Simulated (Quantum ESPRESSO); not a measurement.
# Carriers in GaAs

Wanted: the gap, valleys, effective masses and constant-relaxation-time transport of GaAs.

Main program and level: Quantum ESPRESSO 7.5; DFT PBEsol, scalar-relativistic, plane waves, GBRV ultrasoft pseudopotentials.

**Measured values to reproduce.**

“Investigation of Radiation Effect on Structural and Optical Properties of GaAs under High-Energy Electron Irradiation” (2022, pmc:9457441) reports for GaAs, zincblende, by high-resolution XRD, reciprocal space mapping (commercial semi-insulating (001) wafer, relaxed): lattice constant a (cubic a from (004) reciprocal space maps; peak position was aligned …) 5.653 Å [Peak position aligned to 66.049 deg for all samples, so the value is effectively fixed by …].

For GaAs, zincblende (semi-insulating GaAs(001) reference substrate, 300 K), “Evidence of valence band perturbations in GaAsN/GaAs(001): A combined variable-angle spectroscopic ellipsometry and modulated photoreflectance investigation” (2008, arxiv:0805.2212) gives, by modulated photoreflectance, low-field lineshape fit: band gap (direct gap E0 at Gamma from PR) 1.418 ± 0.005 eV.

## 1. Set-up

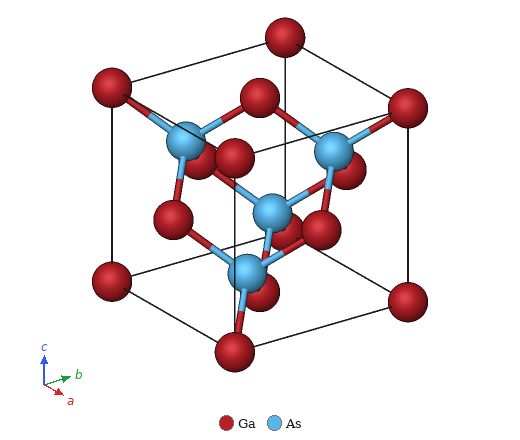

Start, viewed from a free direction; gallium red, arsenic blue. This picture shows the conventional cell, with its axes. Bonds to atoms that aren't drawn are left out. Some periodic images of atoms are drawn too.

## 2. A first look on a coarse mesh

A coarse mesh with broad smearing shows cheaply whether there is a gap and how far the cell is from rest. The later settings follow from it.

Contents of probe.in:

```
&control
   calculation = 'scf'
   prefix = 'x'
   outdir = './tmp'
   pseudo_dir = './pseudo'
   tprnfor = .true.
   tstress = .true.
   verbosity = 'high'
/
&system
   ibrav = 0
   nat = 2
   ntyp = 2
   ecutwfc = 45.0
   ecutrho = 270.0
   occupations = 'smearing'
   smearing = 'gaussian'
   degauss = 0.01
/
&electrons
   conv_thr = 1.0d-07
   mixing_beta = 0.7
   electron_maxstep = 100
/
ATOMIC_SPECIES
 Ga     69.7230  Ga.upf
 As     74.9216  As.upf
CELL_PARAMETERS angstrom
     0.000000000    2.826500000    2.826500000
     2.826500000    0.000000000    2.826500000
     2.826500000    2.826500000    0.000000000
ATOMIC_POSITIONS crystal
 Ga     0.000000000   0.000000000   0.000000000
 As     0.250000000   0.250000000   0.250000000
K_POINTS automatic
 6 6 6 0 0 0
```

On the command line:

```
OMP_NUM_THREADS=1 mpirun -n 8 pw.x -nk 8 -in probe.in > probe.out
```

The program printed:

```text
Program PWSCF v.7.5

     This program is part of the open-source Quantum ESPRESSO suite
     for quantum simulation of materials; please cite
         "P. Giannozzi et al., J. Phys.:Condens. Matter 21 395502 (2009);
         "P. Giannozzi et al., J. Phys.:Condens. Matter 29 465901 (2017);
         "P. Giannozzi et al., J. Chem. Phys. 152 154105 (2020);
     in publications or presentations arising from this work. More details at

     Message from routine setup:
     using ibrav=0 with symmetry is DISCOURAGED, use correct ibrav instead

     G-vector sticks info
     --------------------
     sticks:   dense  smooth     PW     G-vecs:    dense   smooth      PW
     Sum        1069     703    211                22995    12387    2109

     Using Slab Decomposition

     bravais-lattice index     =            0
     lattice parameter (alat)  =       7.5538  a.u.
     unit-cell volume          =     304.7709 (a.u.)^3
     number of atoms/cell      =            2
     number of atomic types    =            2
     number of electrons       =        24.00
     number of Kohn-Sham states=           16
     kinetic-energy cutoff     =      45.0000  Ry
     charge density cutoff     =     270.0000  Ry
     scf convergence threshold =      1.0E-07
     mixing beta               =       0.7000
     number of iterations used =            8  plain     mixing
     Exchange-correlation= SLA  PW   PSX  PSC
                           (   1   4  10   8   0   0   0)

     celldm(1)=   7.553754  celldm(2)=   0.000000  celldm(3)=   0.000000
     celldm(4)=   0.000000  celldm(5)=   0.000000  celldm(6)=   0.000000

     crystal axes: (cart. coord. in units of alat)
               a(1) = (   0.000000   0.707107   0.707107 )
               a(2) = (   0.707107   0.000000   0.707107 )
               a(3) = (   0.707107   0.707107   0.000000 )

     reciprocal axes: (cart. coord. in units 2 pi/alat)
               b(1) = ( -0.707107  0.707107  0.707107 )
               b(2) = (  0.707107 -0.707107  0.707107 )
               b(3) = (  0.707107  0.707107 -0.707107 )

     PseudoPot. # 1 for Ga read from file:
     ./pseudo/Ga.upf
     Pseudo is Ultrasoft + core correction, Zval = 19.0
     Using radial grid of  871 points,  6 beta functions with:
                l(1) =   0
                l(2) =   0
                l(3) =   1
                l(4) =   1
                l(5) =   2
                l(6) =   2
     Q(r) pseudized with  8 coefficients,  rinner =    1.250   1.250   1.250
                                                       1.250   1.250

     PseudoPot. # 2 for As read from file:
     ./pseudo/As.upf
     Pseudo is Ultrasoft + core correction, Zval =  5.0
     Using radial grid of  875 points,  6 beta functions with:
                l(1) =   0
                l(2) =   0
                l(3) =   1
                l(4) =   1
                l(5) =   2
                l(6) =   2
     Q(r) pseudized with  8 coefficients,  rinner =    1.300   1.300   1.300
                                                       1.300   1.300

     atomic species   valence    mass     pseudopotential
     Ga               19.00    69.72300     Ga( 1.00)
     As                5.00    74.92160     As( 1.00)

     24 Sym. Ops. (no inversion) found

                                    s                        frac. trans.

      isym =  1     identity

 cryst.   s( 1) = (     1          0          0      )
                  (     0          1          0      )
                  (     0          0          1      )

 cart.    s( 1) = (  1.0000000 -0.0000000  0.0000000 )
                  ( -0.0000000  1.0000000  0.0000000 )
                  ( -0.0000000  0.0000000  1.0000000 )

      isym =  2     180 deg rotation - cart. axis [0,0,1]

 cryst.   s( 2) = (     0          1         -1      )
                  (     1          0         -1      )
                  (     0          0         -1      )

 cart.    s( 2) = ( -1.0000000  0.0000000  0.0000000 )
                  (  0.0000000 -1.0000000  0.0000000 )
                  (  0.0000000 -0.0000000  1.0000000 )

      isym =  3     180 deg rotation - cart. axis [0,1,0]

 cryst.   s( 3) = (     0         -1          1      )
                  (     0         -1          0      )
                  (     1         -1          0      )

 cart.    s( 3) = ( -1.0000000 -0.0000000 -0.0000000 )
                  (  0.0000000  1.0000000 -0.0000000 )
                  (  0.0000000  0.0000000 -1.0000000 )

      isym =  4     180 deg rotation - cart. axis [1,0,0]

 cryst.   s( 4) = (    -1          0          0      )
                  (    -1          0          1      )
                  (    -1          1          0      )

 cart.    s( 4) = (  1.0000000  0.0000000 -0.0000000 )
                  ( -0.0000000 -1.0000000 -0.0000000 )
                  ( -0.0000000 -0.0000000 -1.0000000 )

      isym =  5     120 deg rotation - cart. axis [-1,-1,-1]

 cryst.   s( 5) = (     0          0          1      )
[...]
cart.    s( 5) = (  0.0000000  1.0000000 -0.0000000 )
[...]
isym =  6     120 deg rotation - cart. axis [-1,1,1]

 cryst.   s( 6) = (     1         -1          0      )
[...]
cart.    s( 6) = ( -0.0000000 -1.0000000 -0.0000000 )
[...]
isym =  7     120 deg rotation - cart. axis [1,1,-1]

 cryst.   s( 7) = (    -1          1          0      )
[...]
cart.    s( 7) = ( -0.0000000  1.0000000  0.0000000 )
[...]
isym =  8     120 deg rotation - cart. axis [1,-1,1]

 cryst.   s( 8) = (     0          0         -1      )
[...]
cart.    s( 8) = (  0.0000000 -1.0000000  0.0000000 )
[...]
isym =  9     120 deg rotation - cart. axis [1,1,1]

 cryst.   s( 9) = (     0          1          0      )
[...]
cart.    s( 9) = ( -0.0000000  0.0000000  1.0000000 )
[...]
isym = 10     120 deg rotation - cart. axis [-1,1,-1]

 cryst.   s(10) = (    -1          0          1      )
[...]
cart.    s(10) = (  0.0000000 -0.0000000  1.0000000 )
[...]
isym = 11     120 deg rotation - cart. axis [1,-1,-1]

 cryst.   s(11) = (     1          0         -1      )
[...]
cart.    s(11) = (  0.0000000  0.0000000 -1.0000000 )
[...]
isym = 12     120 deg rotation - cart. axis [-1,-1,1]

 cryst.   s(12) = (     0         -1          0      )
[...]
-86.9675 -86.9670 -86.9670  -7.6038  -7.5742  -7.5742  -7.4998  -7.4998
    -5.2679   4.4285   6.7858   6.7858   8.7480  11.4151  11.4151  11.7893

     occupation numbers
     1.0000   1.0000   1.0000   1.0000   1.0000   1.0000   1.0000   1.0000
     1.0000   1.0000   1.0000   1.0000   0.0000   0.0000   0.0000   0.0000

          k = 0.2357 0.2357-0.2357 (  1540 PWs)   bands (ev):

   -86.9677 -86.9671 -86.9671  -7.6444  -7.5642  -7.5642  -7.4979  -7.4979
    -4.4334   1.7522   6.2373   6.2373   8.3143  11.8232  11.8232  14.3253

     occupation numbers
     1.0000   1.0000   1.0000   1.0000   1.0000   1.0000   1.0000   1.0000
     1.0000   1.0000   1.0000   1.0000   0.0000   0.0000   0.0000   0.0000

          k =-0.3536-0.3536 0.3536 (  1538 PWs)   bands (ev):

   -86.9674 -86.9672 -86.9672  -7.6626  -7.5605  -7.5605  -7.4955  -7.4955
    -3.8088   0.4831   6.0220   6.0220   8.0939  11.7535  11.7535  14.7742

     occupation numbers
     1.0000   1.0000   1.0000   1.0000   1.0000   1.0000   1.0000   1.0000
     1.0000   1.0000   1.0000   1.0000   0.0000   0.0000   0.0000   0.0000

          k = 0.2357 0.0000-0.0000 (  1531 PWs)   bands (ev):

[...]
occupation numbers
[...]
k = 0.3536 0.1179-0.1179 (  1549 PWs)   bands (ev):

[...]
occupation numbers
[...]
k =-0.2357-0.4714 0.4714 (  1555 PWs)   bands (ev):

[...]
occupation numbers
[...]
k =-0.1179-0.3536 0.3536 (  1557 PWs)   bands (ev):

[...]
occupation numbers
[...]
k = 0.0000-0.2357 0.2357 (  1558 PWs)   bands (ev):

[...]
occupation numbers
[...]
k = 0.4714 0.0000-0.0000 (  1552 PWs)   bands (ev):

[...]
occupation numbers
[...]
k =-0.1179-0.5893 0.5893 (  1553 PWs)   bands (ev):

[...]
occupation numbers
[...]
k =-0.0000-0.4714 0.4714 (  1550 PWs)   bands (ev):

[...]
occupation numbers
[...]
k =-0.7071 0.0000 0.0000 (  1588 PWs)   bands (ev):

[...]
occupation numbers
[...]
k =-0.2357-0.4714 0.7071 (  1564 PWs)   bands (ev):

[...]
occupation numbers
[...]
k =-0.1179-0.3536 0.5893 (  1556 PWs)   bands (ev):

   -86.9676 -86.9675 -86.9674  -7.6759  -7.5520  -7.5404  -7.5078  -7.4957
    -3.2542   0.6384   3.4674   4.6844  10.7278  11.4373  13.3253  14.5191

     occupation numbers
     1.0000   1.0000   1.0000   1.0000   1.0000   1.0000   1.0000   1.0000
     1.0000   1.0000   1.0000   1.0000   0.0000   0.0000   0.0000   0.0000

          k =-0.7071 0.2357 0.0000 (  1558 PWs)   bands (ev):

   -86.9676 -86.9676 -86.9673  -7.6849  -7.5437  -7.5342  -7.5150  -7.4920
    -3.0189   0.4494   3.7880   3.9281  10.3499  10.5624  14.2314  14.5240

     occupation numbers
     1.0000   1.0000   1.0000   1.0000   1.0000   1.0000   1.0000   1.0000
     1.0000   1.0000   1.0000   1.0000   0.0000   0.0000   0.0000   0.0000

     the Fermi energy is     7.4151 ev

!    total energy              =    -455.01945922 Ry
     estimated scf accuracy    <       0.00000003 Ry
     smearing contrib. (-TS)   =      -0.00000574 Ry
     internal energy E=F+TS    =    -455.01945348 Ry

     The total energy is F=E-TS. E is the sum of the following terms:
     one-electron contribution =    -407.06185046 Ry
     hartree contribution      =     211.28360895 Ry
     xc contribution           =     -79.31116913 Ry
     ewald contribution        =    -179.93004284 Ry

     convergence has been achieved in  10 iterations

     Forces acting on atoms (cartesian axes, Ry/au):

     atom    1 type  1   force =    -0.00000000    0.00000000   -0.00000000
     atom    2 type  2   force =     0.00000000   -0.00000000    0.00000000
     The non-local contrib.  to forces
     atom    1 type  1   force =     0.00000000    0.00000000    0.00000000
     atom    2 type  2   force =    -0.00000000   -0.00000000   -0.00000000
     The ionic contribution  to forces
     atom    1 type  1   force =    -0.00000000   -0.00000000   -0.00000000
     atom    2 type  2   force =    -0.00000000   -0.00000000   -0.00000000
     The local contribution  to forces
     atom    1 type  1   force =     0.00000000    0.00000000    0.00000000
     atom    2 type  2   force =    -0.00000000    0.00000000   -0.00000000
     The core correction contribution to forces
     atom    1 type  1   force =     0.00000000   -0.00000000   -0.00000000
     atom    2 type  2   force =    -0.00000000    0.00000000    0.00000000
     The Hubbard contrib.    to forces
     atom    1 type  1   force =     0.00000000    0.00000000    0.00000000
     atom    2 type  2   force =     0.00000000    0.00000000    0.00000000
     The SCF correction term to forces
     atom    1 type  1   force =    -0.00000000   -0.00000000   -0.00000000
     atom    2 type  2   force =     0.00000000   -0.00000000   -0.00000000

     Total force =     0.000000     Total SCF correction =     0.000000

     Computing stress (Cartesian axis) and pressure

          total   stress  (Ry/bohr**3)                   (kbar)     P=       -2.73
  -0.00001855  -0.00000000  -0.00000000           -2.73       -0.00       -0.00
  -0.00000000  -0.00001855  -0.00000000           -0.00       -2.73       -0.00
  -0.00000000  -0.00000000  -0.00001855           -0.00       -0.00       -2.73

     kinetic stress (kbar)   8756.93     -0.00      0.00
                               -0.00   8756.93     -0.00
                               -0.00     -0.00   8756.93

     local   stress (kbar)  -7904.98     -0.00      0.00
                               -0.00  -7904.98     -0.00
                                0.00     -0.00  -7904.98

     nonloc. stress (kbar)   1410.97      0.00     -0.00
                                0.00   1410.97      0.00
                               -0.00      0.00   1410.97

     hartree stress (kbar)  33993.72      0.00     -0.00
                                0.00  33993.72      0.00
                               -0.00      0.00  33993.72

     exc-cor stress (kbar)   9903.72      0.00     -0.00
                                0.00   9903.72     -0.00
                               -0.00     -0.00   9903.72

     corecor stress (kbar) -17213.88     -0.00      0.00
                               -0.00 -17213.88     -0.00
                                0.00     -0.00 -17213.88

     ewald   stress (kbar) -28949.20      0.00      0.00
                                0.00 -28949.20      0.00
                                0.00      0.00 -28949.20

     hubbard stress (kbar)      0.00      0.00      0.00
                                0.00      0.00      0.00
                                0.00      0.00      0.00

     DFT-D   stress (kbar)      0.00      0.00      0.00
[...]
XDM     stress (kbar)      0.00      0.00      0.00
[...]
dft-nl  stress (kbar)      0.00      0.00      0.00
                                0.00      0.00      0.00
                                0.00      0.00      0.00

     TS-vdW  stress (kbar)      0.00      0.00      0.00
                                0.00      0.00      0.00
                                0.00      0.00      0.00

     MDB     stress (kbar)      0.00      0.00      0.00
                                0.00      0.00      0.00
                                0.00      0.00      0.00

     3D-RISM stress (kbar)      0.00      0.00      0.00
                                0.00      0.00      0.00
                                0.00      0.00      0.00

     Writing all to output data dir ./tmp/x.save/ :
     XML data file, charge density, pseudopotentials, collected wavefunctions

   JOB DONE.
```

Wall time 2.4 s (8 MPI ranks of AMD EPYC 9B45 (Zen 5), shared host); peak memory 0.08 GiB.

Numbers from this step:

- free energy: -6190.8551 eV
- energy per atom: -3095.4275 eV
- volume per atom: 22.58 Å³
- pressure: -0.273 GPa
- gap on the ground-state mesh: 0.4503 eV

The cell starts near rest (-0.3 GPa), and the mesh shows a gap of 0.45 eV.

[end of part 1 of 6]

[Launcher and loader lines and one remark on files are left out of these logs.]

[Logs are printed without paths, hosts, clocks, repeated set-up lines and the standing remarks that a program may print on its own settings, such as how far it seeks lower states.]

[Hosts, paths, dates, database ids (printed as entryN), source tags and the programs' standing remarks are cut or masked in the printed files.]
